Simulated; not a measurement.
Field-gradient calculation of Cs4MnSb2Cl12 (part 1 of 2)

Cs4MnSb2Cl12 (19 atoms in the cell), computed with DFT, PBE, plane waves, PAW, spin-polarised.

The structure derives from a Materials Project entry. Figures and captions count atoms from 1; the log counts them from 0 in places.

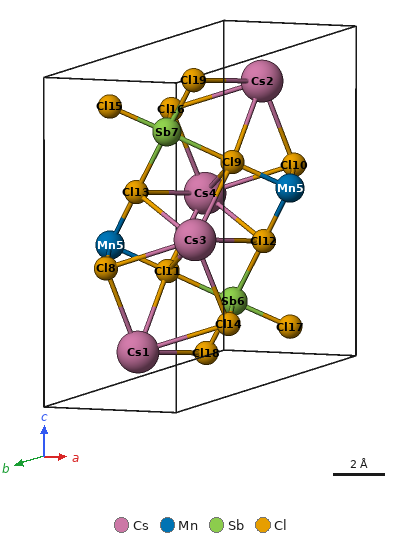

The input geometry (ball-and-stick view of the reduced cell, seen at an oblique angle; atoms are numbered from 1 in the order of the input).

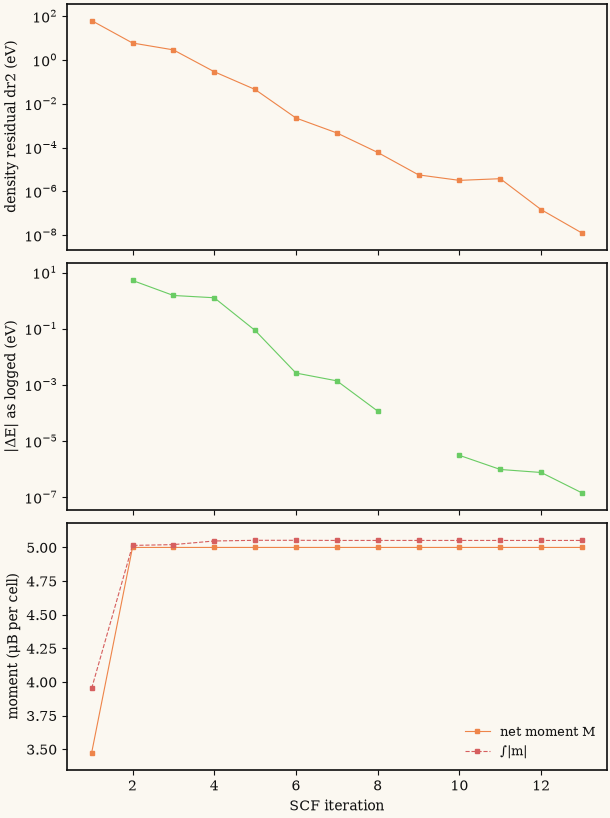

Convergence of the self-consistent field: density residual dr2, size of the energy change and magnetic moment against the SCF iteration. The residual falls almost steadily, with no more than small rises. The net moment goes from 3.5 to 5.0 μB per cell.

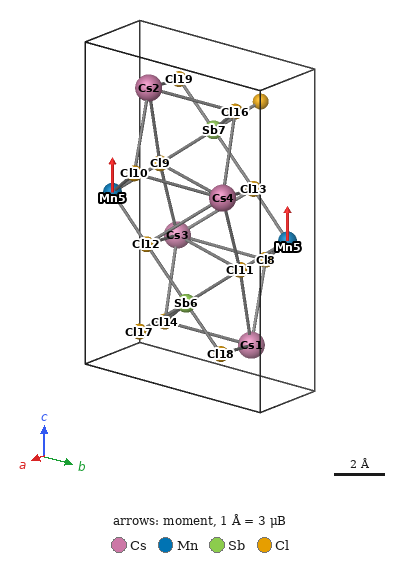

Magnetic moments of the sites as red arrows (ball-and-stick view of the reduced cell, seen slightly off an axis; atoms are numbered from 1 in the order of the input); small moments hardly show. The run is collinear, so the axis drawn is arbitrary. Site moments: Mn5 (4.31 μB). They are counted near the atoms and needn't add up to the moment of the cell.

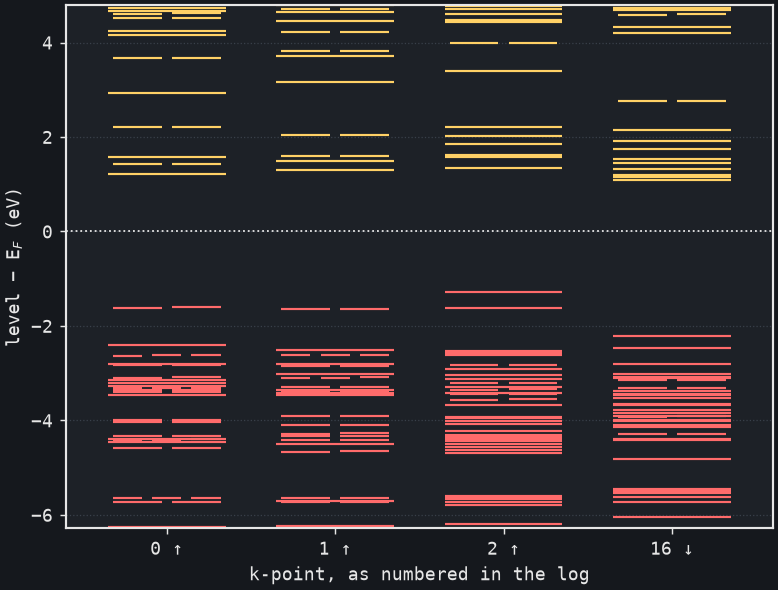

Kohn–Sham levels near the Fermi level (dotted) at the few k-points that the log prints; levels within 0.02 eV of each other stand side by side. Among these points the highest filled and lowest empty levels are 2.37 eV apart; the gap on the full mesh, 2.00 eV, has an edge at a point that isn't printed.

The input and output of the run follow.

Input:
```yaml
crystal:
  lattice:
    - [6.6550212178, -3.838688, 0.0]
    - [6.6550212178, 3.838688, 0.0]
    - [-4.3897079261, 0.0, 12.43704818]
  atoms:
    - { symbol: Cs, position: [0.6227, 0.6227, 0.86918] }
    - { symbol: Cs, position: [0.3773, 0.3773, 0.13082] }
    - { symbol: Cs, position: [0.873012, 0.873012, 0.619386] }
    - { symbol: Cs, position: [0.126988, 0.126988, 0.380614] }
    - { symbol: Mn, position: [0.5, 0.5, 0.5], spin: 5.0 }
    - { symbol: Sb, position: [0.250494, 0.250494, 0.752792] }
    - { symbol: Sb, position: [0.749506, 0.749506, 0.247208] }
    - { symbol: Cl, position: [0.384405, 0.850751, 0.617594] }
    - { symbol: Cl, position: [0.149249, 0.615595, 0.382406] }
    - { symbol: Cl, position: [0.615595, 0.149249, 0.382406] }
    - { symbol: Cl, position: [0.850751, 0.384405, 0.617594] }
    - { symbol: Cl, position: [0.384861, 0.384861, 0.618936] }
    - { symbol: Cl, position: [0.615139, 0.615139, 0.381064] }
    - { symbol: Cl, position: [0.132423, 0.599087, 0.867597] }
    - { symbol: Cl, position: [0.400913, 0.867577, 0.132403] }
    - { symbol: Cl, position: [0.867577, 0.400913, 0.132403] }
    - { symbol: Cl, position: [0.599087, 0.132423, 0.867597] }
    - { symbol: Cl, position: [0.132891, 0.132891, 0.867048] }
    - { symbol: Cl, position: [0.867109, 0.867109, 0.132952] }
magnetization:
  spin_polarized: true
kpoints:
  mp_grid: { grid: [4, 4, 3] }
scf:
  occupations: { method: cold, width: 0.001 }
hamiltonian:
  xc: pbe
  pseudopotentials: { kind: paw }
output:
  forces: true
  stress: true
  populations: true
  efg:
    quadrupole_moments_barn: { Cs: -0.00343, Mn: 0.33, Sb: -0.543, Cl: -0.08112 }
    contact_densities: true
```

Command:
```bash
dft run input.yaml --threads 2 --pin off --max-ram 5120MiB --backend cpu --events-out ev --progress --plain --runs-dir out
```

What the program printed:
```
Sb, Cs: output.efg is read without spin–orbit coupling, which moves field gradients at and beside such atoms by some per cent and up to a factor of two; PAW files take it under magnetization.noncollinear and magnetization.spin_orbit
Engine: dft, aarch64-unknown-linux-gnu
Pseudopotentials: kind: paw
Pseudopotential: Cs, paw, valence charge 9, recommended cutoff 420 eV (normal), Cs.paw
Pseudopotential: Mn, paw, valence charge 15, recommended cutoff 420 eV (normal), Mn.paw
Pseudopotential: Sb, paw, valence charge 15, recommended cutoff 420 eV (normal), Sb.paw
Pseudopotential: Cl, paw, valence charge 7, recommended cutoff 420 eV (normal), Cl.paw
Functional definition: PBE
  parameter kappa = 0.804
  parameter beta = 0.06672455060314922
  exchange = pbe_x(kappa = kappa, mu = beta*pi^2/3)
  correlation = pbe_c(beta = beta)
Crystal: 19 atoms, lattice volume = 635.447 Å³
Basis set: ecut = 420 eV, 12393 PW (Γ), exchange–correlation on 108×108×180 points (8 copies of the dense FFT grid, shifted against one another)
Bands: 104, of which v1, the nominal top of the filled ones, is band 83 counted from 1 (82 counted from 0)
Symmetry: 4 space group operations
Space group: C2/m (ITA 12), of the structure as read, at distance tolerance 8.6e-5 Å
Magnetic group: BNS 12.58 (UNI 65), of the structure as read, at distance tolerance 8.6e-5 Å
k-points: 17 of 48
Non-local potential: Cs, projectors of the file, l = 0: 3, l = 1: 2, l = 2: 2, l = 3: 2
Non-local potential: Mn, projectors of the file, l = 0: 3, l = 1: 2, l = 2: 3, l = 3: 1
Non-local potential: Sb, projectors of the file, l = 0: 2, l = 1: 2, l = 2: 2, l = 3: 2
Non-local potential: Cl, projectors of the file, l = 0: 2, l = 1: 2, l = 2: 2
PAW form: soft (Blöchl's): semilocal exchange-correlation on the pseudo side does not see the compensation charge
PAW one-centre angular grid: Cs, 194 points (default); XC on 64 Gauss nodes
PAW one-centre angular grid: Mn, 590 points (default); XC on 64 Gauss nodes
PAW one-centre angular grid: Sb, 590 points (default); XC on 64 Gauss nodes
PAW one-centre angular grid: Cl, 110 points (default); XC on 64 Gauss nodes
Initial density: superposition of atomic densities (chi_scale 0.1, normalization cell, long waves kept (reshape's long-wave potential 0.40 eV rms))
Starting moments: Σ|m| = 5 μB on 1 of 19 sites
Initial wavefunctions: pseudopotential atomic-orbital guess
Functional: x = pbe(κ = 0.804, μ = 0.2195149727645171), c = pbe(β = 0.06672455060314922)
SCF iter   1: F=—  HF=-52540.663093 eV  |F-HF|=—  |Δ(HF+E_count)|=         —  Δρ=5.11e-2 (↑2.72e-2 ↓5.11e-2)  dr2=6.41e1  dr2_m=1.18e0  M=3.474 μB ∫|m|=3.953 μB  β_m=0.30  ethr=3.10e-3  ⟨swp⟩=8.3  Hψ=16089  notcnv=0  defer=233
Mixer restart at iter 1: flushing history
preconditioner: auto → Resta (q_TF=auto, 2.179 Å⁻¹)  ε∞=3.8  [insulator: Δε(μ)=0.010 eV  Ē_g=10.068 eV  σ=0.001 eV  W_gap=0.62  n_scr=110 (ndim 8)  ℏωp=16.7 eV  f_vac=0.019  D(μ)=108.31/eV (n_scr^D=1842)  ε∞_Penn≈3.8]
spin=Collinear: Resta preconditioning applied to the charge; magnetization (m = ρ↑ − ρ↓) channel mixes plain (no charge-response kernel on spin).
SCF iter   2: F=—  HF=-52535.455864 eV  |F-HF|=—  |Δ(HF+E_count)|=    5.21e0  Δρ=1.03e-2 (↑9.44e-3 ↓1.03e-2)  dr2=6.07e0  dr2_m=1.57e-2  M=5.000 μB ∫|m|=5.015 μB  β_m=0.32  ethr=3.10e-3  ⟨swp⟩=5.0  Hψ=8042  notcnv=0  defer=500
SCF iter   3: F=—  HF=-52533.932145 eV  |F-HF|=—  |Δ(HF+E_count)|=    1.52e0  Δρ=6.62e-3 (↑6.11e-3 ↓6.62e-3)  dr2=2.95e0  dr2_m=1.55e-2  M=5.000 μB ∫|m|=5.021 μB  β_m=0.55  ethr=3.10e-3  ⟨swp⟩=2.8  Hψ=4438  notcnv=0  defer=501
SCF iter   4: F=—  HF=-52532.671346 eV  |F-HF|=—  |Δ(HF+E_count)|=    1.26e0  Δρ=2.08e-3 (↑2.08e-3 ↓2.05e-3)  dr2=2.96e-1  dr2_m=2.83e-4  M=5.000 μB ∫|m|=5.048 μB  β_m=0.64  ethr=1.79e-3  ⟨swp⟩=3.7  Hψ=6554  notcnv=0  defer=484
SCF iter   5: F=—  HF=-52532.585235 eV  |F-HF|=—  |Δ(HF+E_count)|=   8.61e-2  Δρ=1.04e-3 (↑9.10e-4 ↓1.04e-3)  dr2=4.57e-2  dr2_m=1.19e-4  M=5.000 μB ∫|m|=5.053 μB  β_m=0.79  ethr=1.79e-4  ⟨swp⟩=2.9  Hψ=5960  notcnv=0  defer=475
SCF iter   6: F=—  HF=-52532.582628 eV  |F-HF|=—  |Δ(HF+E_count)|=   2.61e-3  Δρ=4.73e-4 (↑4.73e-4 ↓2.28e-4)  dr2=2.27e-3  dr2_m=3.35e-4  M=5.000 μB ∫|m|=5.053 μB  β_m=0.89  ethr=2.77e-5  ⟨swp⟩=3.0  Hψ=5686  notcnv=0  defer=475
SCF iter   7: F=—  HF=-52532.584012 eV  |F-HF|=—  |Δ(HF+E_count)|=   1.38e-3  Δρ=1.52e-4 (↑7.91e-5 ↓1.52e-4)  dr2=4.73e-4  dr2_m=2.66e-5  M=5.000 μB ∫|m|=5.052 μB  β_m=0.86  ethr=1.38e-6  ⟨swp⟩=3.0  Hψ=6934  notcnv=0  defer=475
SCF iter   8: F=—  HF=-52532.584126 eV  |F-HF|=—  |Δ(HF+E_count)|=   1.15e-4  Δρ=8.14e-5 (↑4.34e-5 ↓8.14e-5)  dr2=6.08e-5  dr2_m=1.91e-5  M=5.000 μB ∫|m|=5.052 μB  β_m=0.93  ethr=2.87e-7  ⟨swp⟩=3.1  Hψ=5364  notcnv=0  defer=475
SCF iter   9: F=—  HF=-52532.584101 eV  |F-HF|=—  |Δ(HF+E_count)|=         —  Δρ=2.28e-5 (↑1.66e-5 ↓2.28e-5)  dr2=5.73e-6  dr2_m=1.67e-6  M=5.000 μB ∫|m|=5.052 μB  β_m=0.93  ethr=3.68e-8  ⟨swp⟩=2.5  Hψ=5986  notcnv=0  defer=475
Mixer restart at iter 9: flushing history
iteration 9: the input's own smearing fills from here on; a Gaussian of 0.001 eV has filled iterations ahead of it
SCF iter  10: F=—  HF=-52532.584105 eV  |F-HF|=—  |Δ(HF+E_count)|=   3.05e-6  S|Δr|=    0.00e0  Δρ=1.50e-5 (↑1.50e-5 ↓7.14e-6)  dr2=3.22e-6  dr2_m=1.51e-7  M=5.000 μB ∫|m|=5.052 μB  β_m=0.94  ethr=3.47e-9  ⟨swp⟩=2.5  Hψ=6180  notcnv=0  defer=475
SCF iter  11: F=—  HF=-52532.584106 eV  |F-HF|=—  |Δ(HF+E_count)|=   9.58e-7  S|Δr|=    0.00e0  Δρ=1.60e-5 (↑1.60e-5 ↓9.12e-6)  dr2=3.84e-6  dr2_m=8.95e-8  M=5.000 μB ∫|m|=5.052 μB  β_m=0.71  ethr=1.95e-9  ⟨swp⟩=3.4  Hψ=6291  notcnv=0  defer=475
SCF iter  12: F=—  HF=-52532.584105 eV  |F-HF|=—  |Δ(HF+E_count)|=   7.48e-7  S|Δr|=    0.00e0  Δρ=1.57e-6 (↑1.57e-6 ↓1.39e-6)  dr2=1.48e-7  dr2_m=3.73e-10  M=5.000 μB ∫|m|=5.052 μB  β_m=0.86  ethr=1.95e-9  ⟨swp⟩=2.5  Hψ=6214  notcnv=0  defer=475
SCF iter  13: F=-52532.584105 eV  HF=-52532.584105 eV  |F-HF|=1.19e-9  |Δ(HF+E_count)|=   1.40e-7  S|Δr|=    0.00e0  Δρ=9.68e-7 (↑9.68e-7 ↓3.75e-7)  dr2=1.26e-8  dr2_m=1.21e-9  M=5.000 μB ∫|m|=5.052 μB  ethr=6.06e-11  ⟨swp⟩=18.5  Hψ=21888  notcnv=0
SCF 1 converged in 13 iterations: F = -52532.584105 eV  dr2 = 1.26e-8
  greatest PAW one-centre occupation: 1.003 electrons in one spin orbital (limit 2), on the Mn atom at site 4 (counted from 0), in its partial waves of l = 1
this state was not tested for a lower state beside it, because cold or Methfessel-Paxton smearing, or corrected tetrahedra, fill the levels in a way that the test cannot read (fill_not_monotonic; see scf.lower_state_search)
SCF converged after 13 iterations
Magnetization: 5.0000 μB (85.0000 up, 80.0000 down)
Absolute magnetization: 5.0536 μB (∫|ρ↑−ρ↓|, with the PAW one-centre terms)
Spin contamination: 0.0102 ħ² per cell (⟨S²⟩ above its minimum at these occupations)
Per-site moments (μB) at R_I (Å): [(0.000232791699903613, 1.5411993737207106), (0.00023279169990306385, 1.5411993737207106), (0.0005738250284617249, 1.5566988221476021), (0.0005738250284614127, 1.5566988221476024), (4.3079712855310115, 1.044321663314009), (0.01661839566100614, 1.0346382060067272), (0.016618395661006136, 1.0346382060067274), (0.028606057987170464, 1.0470953482297825), (0.028606057987170294, 1.0470953482297825), (0.028606057987170558, 1.0470953482297825), (0.028606057987170107, 1.0470953482297825), (0.02885370958056507, 1.0443216633140093), (0.028853709580565115, 1.044321663314009), (0.007736678056945421, 1.0361055676311524), (0.007736678056945468, 1.0361055676311524), (0.007736678056945407, 1.0361055676311524), (0.007736678056945543, 1.0361055676311524), (0.007681727181062837, 1.0346382060067272), (0.00768172718106276, 1.0346382060067274)]
Free energy (F): -52532.584105 eV
Harris-Foulkes:  -52532.584105 eV  (|F-HF|=1.19e-9)
Internal energy: -52532.584105 eV  (E = F + TS)
E sigma→0 (E₀):  -52532.584105 eV
Fermi energy:    4.653577 eV
Step filling:    the computed levels leave a gap of 1.9988 eV = 1998.8 smearing widths at the electron count; against every level under it full and every level over it empty, smearing changes F+E_penalty+E_count by +0.00e0 meV and its σ→0 estimate by +0.00e0 meV
--- Per-component energies (eV) ---
  E_band       = -1394.691641
  E_kinetic    = 3208.626704
  E_local      = -12976.938203  (includes V_loc(G=0)·N_el)
  E_nonlocal   = 1437.275849
  E_hartree    = 5287.254392
  E_xc         = -2370.604968
  E_vxc        = -2303.396675  (∫ρ·V_xc dr)
  E_paw        = -38631.192038  (= ΣΔE_a)
  E_vpaw       = -1334.763479  (= ΣTr[D̂ρ^β])
  E_aug_tail   = 0.001066  (compensation charges beyond the density's cutoff)
  E_ewald      = -8487.006907
  E_smearing   = -0.000000  (= −TS)
  E_closure    = -0.000000  (closes the sum)
  Σ components = -52532.584105   (vs F -52532.584105, Δ=0.00e0)
--- Forces (eV/Å), atoms counted from 1 ---
  atom   1  Cs    -0.00073419     0.00000000     0.00333215
  atom   2  Cs     0.00073419    -0.00000000    -0.00333215
  atom   3  Cs    -0.00041296     0.00000000     0.00390030
  atom   4  Cs     0.00041296    -0.00000000    -0.00390030
  atom   5  Mn    -0.00000000     0.00000000    -0.00000000
  atom   6  Sb     0.00811997     0.00000000     0.01301373
  atom   7  Sb    -0.00811997    -0.00000000    -0.01301373
  atom   8  Cl    -0.01269011    -0.01152283    -0.01607015
  atom   9  Cl     0.01269011    -0.01152283     0.01607015
  atom  10  Cl     0.01269011     0.01152283     0.01607015
  atom  11  Cl    -0.01269011     0.01152283    -0.01607015
  atom  12  Cl     0.01427585    -0.00000000    -0.01392192
  atom  13  Cl    -0.01427585     0.00000000     0.01392192
  atom  14  Cl     0.00927290     0.00877644     0.00189707
  atom  15  Cl    -0.00927290     0.00877644    -0.00189707
  atom  16  Cl    -0.00927290    -0.00877644    -0.00189707
  atom  17  Cl     0.00927290    -0.00877644     0.00189707
  atom  18  Cl    -0.02337301     0.00000000     0.00420833
  atom  19  Cl     0.02337301    -0.00000000    -0.00420833
  max |Σ_I F_I| component: 3.47e-18 eV/Å
```

The run behind this (19 atoms in its input) needed 5.7 min (wall time) on 2 threads of Arm Neoverse N1, with a peak memory of 2.2 GiB. The host was shared, so the time is rough. The program was a development build.
